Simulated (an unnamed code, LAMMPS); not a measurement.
# A ladder of settings on ionic liquid EMIM+ FSI- with water at 400 K (93 atoms)

Aim: see how far forces, energy, pressure and gap of ionic liquid EMIM+ FSI- with water at 400 K (93 atoms) move when the settings change, and what each change costs. A setting counts as converged where the r.m.s. difference of forces stays under 1 % of the r.m.s. force.

Calculated with the unnamed code; Kohn-Sham DFT, PBE+D4, PAW (set soft_2), plane waves.

### Step 1. Starting point

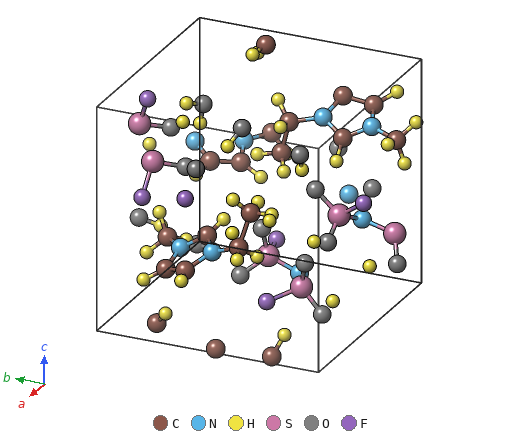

The starting structure, seen from a free direction (carbon brown, nitrogen blue, hydrogen yellow, sulfur pink, oxygen grey, fluorine purple). Bonds to atoms that aren't drawn are left out. Some periodic images of atoms are drawn too.

The cell holds 93 atoms: 18 C, 9 N, 39 H, 6 S, 15 O and 6 F. Cell: a = 10.310 Å, b = 10.310 Å, c = 10.310 Å, α = 90.0°, β = 90.0°, γ = 90.0°. 3 EMIM+, 3 FSI-, 3 H2O placed at random, at 1.41 g/cm³; overlaps pushed apart, then 10 ps at 700 K with MMFF94 bonds, angles, torsions, charges and radii (Halgren, J. Comput. Chem. 17, 490 (1996)) in harmonic and 12-6 forms; SPC/E water (Berendsen, Grigera and Straatsma, J. Phys. Chem. 91, 6269 (1987)); charges of ions scaled by 0.8. Snapshot after 30 ps at 400 K and fixed volume.

What the set-up can't give: The network of contacts between molecules at the start is that of the classical potential that made the cell, and needn't be the one that DFT or experiment would give. The density was typed from a rule of thumb and may lie off the real one at this temperature. The Brillouin zone is sampled at Γ only, in a cell whose shortest periodic width is 10 Å.

### Step 2. Making the structure

A classical potential makes the cell.

This step: classical MD, MMFF94 bonds, angles, torsions, charges and radii (Halgren, J. Comput. Chem. 17, 490 (1996)) in harmonic and 12-6 forms; SPC/E water (Berendsen, Grigera and Straatsma, J. Phys. Chem. 91, 6269 (1987)); charges of ions scaled by 0.8 (LAMMPS 22 Jul 2025 - Update 4).

File in.lmp:

```
# ionic liquid EMIM+ FSI- with water
units real
atom_style full
boundary p p p
bond_style harmonic
angle_style harmonic
dihedral_style opls
improper_style harmonic
special_bonds lj 0 0 0.5 coul 0 0 0.75
read_data data.lmp
neigh_modify delay 0 every 1 check yes one 4000
comm_modify cutoff 12.0
timestep 0.5
thermo_style custom step time temp pe press density
thermo_modify norm yes
# push overlapping molecules apart
pair_style soft 2.6
pair_coeff * * 0.0
variable a equal ramp(1,60)
fix ad all adapt 1 pair soft a * * v_a
velocity all create 700 137187 mom yes dist gaussian
fix lim all nve/limit 0.03
fix lan all langevin 700 700 50 137188 zero yes
thermo 1000
run 3000 post no
unfix ad
pair_style lj/cut/coul/long 9.0
pair_modify mix arithmetic tail yes
pair_coeff 1 1 0.0678 3.3680   # C
pair_coeff 2 2 0.0721 3.1460   # N
pair_coeff 3 3 0.0678 3.5860   # C
pair_coeff 4 4 0.0678 3.3270   # C
pair_coeff 5 5 0.0216 2.5400   # H
pair_coeff 6 6 0.0721 3.5530   # N
# [... 24 lines left out ...]
compute msd all msd com yes
thermo 7500
fix md all nvt temp 400 400 100
run 30000 post no
print "== T400: mean square displacement over the hold $(c_msd[4]:%.2f) A^2"
unfix md
uncompute msd
write_dump all custom T400.dump id type xs ys zs modify sort id
```

Command:

```bash
$ lmp -in in.lmp -log none -nocite
```

Numbers of over 12 decimals in the logs are rounded to 6 here.

Output:

```text
LAMMPS (22 Jul 2025 - Update 4)
Reading data file ...
  orthogonal box = (0 0 0) to (10.30994 10.30994 10.30994)
  93 atoms
  orthogonal box = (0 0 0) to (10.30994 10.30994 10.30994)
  87 bonds
  141 angles
  105 dihedrals
  15 impropers
WARNING: Bond/angle/dihedral extent > half of periodic box length
   Step          Time           Temp          PotEng         Press         Density
         0   0              700            0.45328256    -2397.4039      1.4060014
      1000   500            584.06297      2.2509827      25541.335      1.4060014
      2000   1000           666.46546      1.7911323      34041.105      1.4060014
[... 45 lines left out ...]
WARNING: Bond/angle/dihedral extent > half of periodic box length
   Step          Time           Temp          PotEng         Press         Density
[... 2 lines left out ...]
     30000   29000          455.72522     -2.0882568     -3374.789       1.4060014
     37500   36500          381.99854     -2.0782134      4029.3208      1.4060014
     45000   44000          415.22338     -2.1073798      5473.2244      1.4060014
     47000   46000          383.04866     -2.0721457      11749.098      1.4060014
WARNING: Bond/angle/dihedral extent > half of periodic box length
== T400: mean square displacement over the hold 22.87 A^2
```

The input also reads data.lmp (atoms, bonds and types; not printed here).

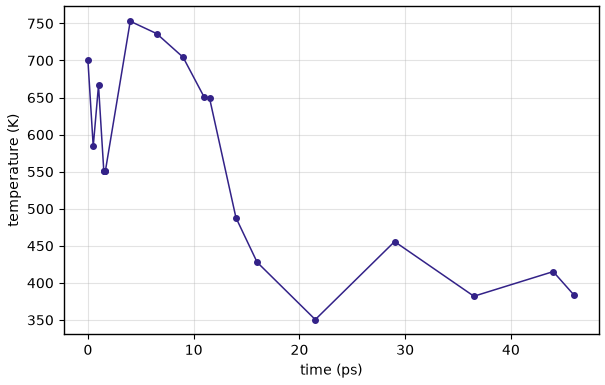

Temperature, plotted against time.

### Step 3. Plane-wave single point

The first run fixes the reference, at a cutoff of 420 eV.

File input.yaml:

```yaml
crystal:
  lattice:
    - [10.30994, 0.0, 0.0]
    - [0.0, 10.30994, 0.0]
    - [0.0, 0.0, 10.30994]
  atoms:
    - { symbol: C, position: [0.26176, 0.64874, 0.29728] }
    - { symbol: C, position: [0.3562, 0.65893, 0.17786] }
    - { symbol: "N", position: [0.4765, 0.72271, 0.19519] }
    - { symbol: C, position: [0.52974, 0.82006, 0.11566] }
    - { symbol: C, position: [0.64562, 0.85315, 0.16329] }
    - { symbol: "N", position: [0.65923, 0.78049, 0.27764] }
    - { symbol: C, position: [0.76232, 0.79105, 0.36388] }
    - { symbol: C, position: [0.55116, 0.71032, 0.30051] }
    - { symbol: H, position: [0.23587, 0.74073, 0.32862] }
    - { symbol: H, position: [0.30401, 0.59614, 0.37228] }
    - { symbol: H, position: [0.17841, 0.59275, 0.26671] }
    - { symbol: H, position: [0.38439, 0.56207, 0.16627] }
    - { symbol: H, position: [0.30439, 0.68999, 0.0971] }
    - { symbol: H, position: [0.47642, 0.86174, 0.03985] }
    - { symbol: H, position: [0.71651, 0.92006, 0.13082] }
    - { symbol: H, position: [0.73406, 0.84028, 0.45368] }
    - { symbol: H, position: [0.84016, 0.84889, 0.31547] }
    - { symbol: H, position: [0.79379, 0.6918, 0.38212] }
    - { symbol: H, position: [0.5334, 0.64435, 0.37854] }
    - { symbol: C, position: [0.96899, 0.74341, 0.06998] }
    - { symbol: C, position: [0.02903, 0.68804, 0.94862] }
    - { symbol: "N", position: [0.97737, 0.56667, 0.91911] }
    - { symbol: C, position: [0.91294, 0.52877, 0.81199] }
    - { symbol: C, position: [0.89202, 0.39988, 0.82162] }
    - { symbol: "N", position: [0.93287, 0.36699, 0.94251] }
    - { symbol: C, position: [0.93323, 0.24146, 0.99968] }
    - { symbol: C, position: [0.97372, 0.47518, 0.00686] }
    - { symbol: H, position: [0.86188, 0.75377, 0.06736] }
    - { symbol: H, position: [0.01197, 0.84776, 0.07066] }
    - { symbol: H, position: [0.00463, 0.68328, 0.15283] }
    - { symbol: H, position: [0.00311, 0.75991, 0.88076] }
    - { symbol: H, position: [0.13523, 0.67532, 0.95757] }
    - { symbol: H, position: [0.89912, 0.59924, 0.73202] }
    - { symbol: H, position: [0.85968, 0.32477, 0.7567] }
    - { symbol: H, position: [0.02396, 0.22237, 0.04298] }
    - { symbol: H, position: [0.93279, 0.173, 0.91863] }
    - { symbol: H, position: [0.85006, 0.22287, 0.06603] }
    - { symbol: H, position: [0.01591, 0.47705, 0.1022] }
    - { symbol: C, position: [0.5134, 0.39284, 0.71501] }
    - { symbol: C, position: [0.39928, 0.41173, 0.80293] }
    - { symbol: "N", position: [0.31452, 0.29772, 0.81134] }
    - { symbol: C, position: [0.29802, 0.21528, 0.91592] }
    - { symbol: C, position: [0.23642, 0.10554, 0.87118] }
    - { symbol: "N", position: [0.18682, 0.13747, 0.74804] }
    - { symbol: C, position: [0.10283, 0.06564, 0.66771] }
    - { symbol: C, position: [0.26721, 0.2307, 0.71223] }
    - { symbol: H, position: [0.59692, 0.4629, 0.72804] }
    - { symbol: H, position: [0.47775, 0.3989, 0.61441] }
    - { symbol: H, position: [0.55971, 0.29368, 0.72979] }
    - { symbol: H, position: [0.41302, 0.45453, 0.89989] }
    - { symbol: H, position: [0.34391, 0.4761, 0.74555] }
    - { symbol: H, position: [0.34359, 0.24043, 0.01144] }
    - { symbol: H, position: [0.19492, 0.0196, 0.92864] }
    - { symbol: H, position: [0.03548, 0.00741, 0.73083] }
    - { symbol: H, position: [0.15687, 0.00339, 0.5962] }
    - { symbol: H, position: [0.04659, 0.13023, 0.61396] }
    - { symbol: H, position: [0.2682, 0.25918, 0.60342] }
    - { symbol: "N", position: [0.66071, 0.02067, 0.65685] }
    - { symbol: S, position: [0.66005, 0.96442, 0.79682] }
    - { symbol: O, position: [0.73959, 0.03139, 0.89348] }
    - { symbol: O, position: [0.66076, 0.82294, 0.80645] }
    - { symbol: F, position: [0.52702, 0.99028, 0.84953] }
    - { symbol: S, position: [0.54572, 0.95852, 0.58274] }
    - { symbol: O, position: [0.52976, 0.81704, 0.57952] }
    - { symbol: O, position: [0.42477, 0.02489, 0.58786] }
    - { symbol: F, position: [0.59583, 0.98287, 0.43862] }
    - { symbol: "N", position: [0.25394, 0.14914, 0.35901] }
    - { symbol: S, position: [0.18828, 0.28386, 0.32565] }
    - { symbol: O, position: [0.19191, 0.33356, 0.19695] }
    - { symbol: O, position: [0.19322, 0.38824, 0.42254] }
    - { symbol: F, position: [0.04243, 0.24177, 0.32846] }
    - { symbol: S, position: [0.19093, 0.03195, 0.29137] }
    - { symbol: O, position: [0.08892, 0.97575, 0.36384] }
    - { symbol: O, position: [0.18568, 0.02299, 0.15505] }
    - { symbol: F, position: [0.29488, 0.92867, 0.32192] }
    - { symbol: "N", position: [0.6927, 0.22816, 0.27964] }
    - { symbol: S, position: [0.73198, 0.35125, 0.35011] }
    - { symbol: O, position: [0.63308, 0.42495, 0.41873] }
    [... 9 atom lines left out ...]
    - { symbol: O, position: [0.00326, 0.80771, 0.54347] }
    - { symbol: H, position: [0.03815, 0.85624, 0.46708] }
    - { symbol: H, position: [0.99332, 0.71401, 0.52046] }
    - { symbol: O, position: [0.37223, 0.81061, 0.79781] }
    - { symbol: H, position: [0.34391, 0.90006, 0.77322] }
    - { symbol: H, position: [0.45285, 0.78767, 0.74901] }
kpoints:
  mp_grid: { grid: [1, 1, 1] }
hamiltonian:
  xc: pbe
  dispersion: d4
scf:
  occupations: { method: fermi_dirac, width: 0.025 }
output:
  forces: true
  stress: true
  populations: true
  dos:
    method: { smearing: { sigma: 0.08 } }
    de: 0.1
    projected: { site_lists: { C: [C], F: [F], H: [H], "N": ["N"], O: [O] } }
  eigenvalues: true
  write_density: true
  write_potential: true
  volumetric_format: npy
  elf: true
```

Command:

```bash
$ dft run input.yaml --threads 4 --pin off --max-ram 8192MiB --backend cpu --events-out ev --progress --plain --runs-dir out
```

Output:

```text
Engine: dft, x86_64-unknown-linux-gnu
Pseudopotentials: kind: paw
Pseudopotential: C, paw, valence charge 4, recommended cutoff 420 eV (normal), C.paw
Pseudopotential: N, paw, valence charge 5, recommended cutoff 420 eV (normal), N.paw
Pseudopotential: H, paw, valence charge 1, recommended cutoff 420 eV (normal), H.paw
Pseudopotential: S, paw, valence charge 6, recommended cutoff 420 eV (normal), S.paw
Pseudopotential: O, paw, valence charge 6, recommended cutoff 420 eV (normal), O.paw
Pseudopotential: F, paw, valence charge 7, recommended cutoff 420 eV (normal), F.paw
[... 5 lines on functional and potentials left out ...]
Crystal: 93 atoms, lattice volume = 1095.894 Å³
Basis set: ecut = 420 eV, 21367 PW (Γ), exchange–correlation on 144×144×144 points (8 copies of the dense FFT grid, shifted against one another)
Bands: 255, of which v1, the nominal top of the filled ones, is band 162 counted from 1 (161 counted from 0)
Symmetry: 1 space group operations
Space group: P1 (ITA 1), of the structure as read, at distance tolerance 1.0e-4 Å
k-points: 1
[... 13 lines on functional and potentials left out ...]
Initial density: superposition of atomic densities (neutral atoms: chi_scale 0, normalization atom), corrected by the library's trained network
Initial wavefunctions: pseudopotential atomic-orbital guess
Functional: x = pbe(κ = 0.804, μ = 0.219515), c = pbe(β = 0.066725)
SCF iter   1: F=—  HF=-27358.195935 eV  |F-HF|=—  |Δ(HF+E_count)|=         —  Δρ=6.38e-3  dr2=5.15e-1  ethr=1.77e-3  ⟨swp⟩=6.0  Hψ=1227  notcnv=0  defer=22
preconditioner: auto → Resta (q_TF=auto, 2.227 Å⁻¹)  ε∞=2.5  [insulator: Δε(μ)=3.650 eV  Ē_g=16.102 eV  σ=0.025 eV  W_gap=1.00  n_scr=202 (ndim 8)  ℏωp=19.8 eV  f_vac=0.276  D(μ)=0.00/eV (n_scr^D=0)  ε∞_Penn≈2.5]
SCF iter   2: F=—  HF=-27358.048805 eV  |F-HF|=—  |Δ(HF+E_count)|=   1.47e-1  Δρ=3.02e-3  dr2=9.92e-2  ethr=1.59e-4  ⟨swp⟩=2.0  Hψ=451  notcnv=0  defer=89
SCF iter   3: F=—  HF=-27358.049252 eV  |F-HF|=—  |Δ(HF+E_count)|=   4.47e-4  Δρ=1.35e-3  dr2=2.60e-2  ethr=3.06e-5  ⟨swp⟩=2.0  Hψ=324  notcnv=0  defer=89
SCF iter   4: F=—  HF=-27358.046406 eV  |F-HF|=—  |Δ(HF+E_count)|=   2.85e-3  Δρ=4.81e-4  dr2=3.20e-3  ethr=8.01e-6  ⟨swp⟩=2.0  Hψ=287  notcnv=0  defer=89
SCF iter   5: F=—  HF=-27358.046040 eV  |F-HF|=—  |Δ(HF+E_count)|=   3.66e-4  Δρ=3.04e-4  dr2=1.02e-3  ethr=9.88e-7  ⟨swp⟩=2.0  Hψ=323  notcnv=0  defer=89
SCF iter   6: F=—  HF=-27358.045869 eV  |F-HF|=—  |Δ(HF+E_count)|=   1.71e-4  Δρ=9.83e-5  dr2=1.13e-4  ethr=3.14e-7  ⟨swp⟩=3.0  Hψ=446  notcnv=0  defer=87
SCF iter   7: F=—  HF=-27358.045849 eV  |F-HF|=—  |Δ(HF+E_count)|=   1.98e-5  Δρ=3.67e-5  dr2=1.42e-5  ethr=3.49e-8  ⟨swp⟩=2.0  Hψ=318  notcnv=0  defer=87
SCF iter   8: F=—  HF=-27358.047185 eV  |F-HF|=—  |Δ(HF+E_count)|=   1.34e-3  Δρ=1.74e-5  dr2=2.77e-6  ethr=4.39e-9  ⟨swp⟩=2.0  Hψ=329  notcnv=0  defer=87
SCF iter   9: F=—  HF=-27358.047185 eV  |F-HF|=—  |Δ(HF+E_count)|=   1.52e-7  Δρ=6.10e-6  dr2=4.08e-7  ethr=8.56e-10  ⟨swp⟩=2.0  Hψ=325  notcnv=0  defer=87
SCF iter  10: F=-27358.047185 eV  HF=-27358.047185 eV  |F-HF|=1.95e-8  |Δ(HF+E_count)|=   6.26e-8  Δρ=2.38e-6  dr2=6.42e-8  ethr=3.09e-11  ⟨swp⟩=19.0  Hψ=2272  notcnv=0
SCF 1 converged in 10 iterations: F = -27358.047185 eV  dr2 = 6.42e-8
  greatest PAW one-centre occupation: 0.939 electrons in one spin orbital (limit 2), on the F atom at site 61 (counted from 0), in its partial waves of l = 0
WARN: The input density's exchange-correlation potential varies sharply where the density is thin. Do not read a vacuum level from v_tot or v_xc, or from such a field of the output density. On a cell that repeats whose density bears no net charge and no dipole along the vacuum's axis use v_es (v_loc + v_h of the components); [...]
SCF converged after 10 iterations
Free energy (F): -27358.047185 eV
Harris-Foulkes:  -27358.047185 eV  (|F-HF|=1.95e-8)
Internal energy: -27358.047185 eV  (E = F + TS)
E sigma→0 (E₀):  -27358.047185 eV
Fermi energy:    1.783331 eV
--- Per-component energies (eV) ---
  E_band       = -2763.809884
  E_kinetic    = 7978.403683
  E_local      = -29340.909553  (includes V_loc(G=0)·N_el)
  E_nonlocal   = 2292.270833
  E_hartree    = 11185.343385
  E_xc         = -3923.491958
  E_vxc        = -4760.111654  (∫ρ·V_xc dr)
  E_paw        = -10147.494413  (= ΣΔE_a)
  E_vpaw       = -1304.149247  (= ΣTr[D̂ρ^β])
  E_aug_tail   = -0.002001  (compensation charges beyond the density's cutoff)
  E_ewald      = -5396.469934
  E_disp       = -5.697228  (pairwise vdW)
  E_smearing   = -0.000000  (= −TS)
  E_closure    = -0.000000  (closes the sum)
  Σ components = -27358.047185   (vs F -27358.047185, Δ=0.00e0)
--- Forces (eV/Å), atoms counted from 1 ---
  atom   1  C      0.81586303    -0.00683078    -2.48342126
  atom   2  C     -1.13889209    -1.21519639     2.49171283
  atom   3  N      0.40631875     2.66811891     0.21748192
  atom   4  C     -0.95329408    -1.25638555     0.43758068
  atom   5  C     -0.10091376    -1.16381647     1.72631135
  atom   6  N     -1.82835991     0.55915141    -1.06641599
  atom   7  C      2.24416174     0.22622336     0.77789353
  atom   8  C      1.02671351     0.16618311    -1.55267805
  atom   9  H     -0.79328425     1.60789909     0.73493511
  atom  10  H      0.95443688    -0.97644280     1.51975082
  atom  11  H     -0.32810789    -0.05620782    -0.22208161
  atom  12  H      0.19015676    -2.00508193    -0.86404018
  atom  13  H     -0.58133619     0.98047143    -1.72651118
  atom  14  H     -0.66824451     0.15758850    -1.26982654
[...]
atom  92  H      0.79749487    -1.52969727    -0.03020366
  atom  93  H     -1.08963735     0.64352010     0.31217276
  max |Σ_I F_I| component: 9.96e-5 eV/Å
--- Stress (GPa, compression-positive) ---
        3.743569      -0.063228       1.611601
       -0.063227       2.390936      -0.152080
        1.611600      -0.152081       3.822190
  P = ⅓ Tr σ = 3.3189 GPa (33.189 kbar)
--- Band table (eV) ---
  k-point 0: bands = ["-26.8331", "-26.3770", "-26.0964", "-25.6632", [... 239 levels ...], "10.5523", "10.6776", "10.6998", "10.7374", "10.7852", "10.8508", "10.9009", "10.9926", "11.0251", "11.1078", "11.1801", "11.2243"]
--- Löwdin populations: 93 sites ---
  site symbol       q [e]
     0      C      4.4770
     1      C      4.2037
     2      N      4.9421
[...]
92      H      0.6112
  spilling = 0.017448 (of n_electrons = 324.000000)
```

Run time: 8 s. Hardware: 4 threads of Intel Xeon Platinum 8488C (Sapphire Rapids), shared host; peak memory 1.3 GiB; 29 s of CPU time.

Reading the cycles: dr2 is the Hartree energy of the density residual (eV), the measure of convergence; HF is the Harris–Foulkes estimate of the energy, which meets the free energy F at convergence.

The program notes that the exchange-correlation potential is rough where the density is thin.

The run gave:

* free energy: -27358.0472 eV
* free energy per atom: -294.1726 eV/atom
* SCF cycles: 10
* pressure: 3.319 GPa
* r.m.s. force component: 1.237 eV/Å
* longest force: 6.386 eV/Å
* Fermi energy: 1.783 eV
* gap (highest filled to lowest empty level): 3.458 eV
* spilling of the projection: 0.01745

The r.m.s. force component of 1.2 eV/Å and the pressure of 3.3 GPa set the scale for the differences below.

[end of part 1 of 4]

[Logs are printed without paths, hosts, clocks, repeated set-up lines and the standing remarks that a program may print on its own settings, such as how far it seeks lower states.]

[Hosts, paths, dates, database ids (printed as entryN), source tags and the programs' standing remarks are cut or masked in the printed files.]

[The MMFF94 radii named for the starting cell were scaled by 0.96; in molecules described by MMFF94, hydrogen bound to N, O or S took a small fixed 12-6 site in their place.]
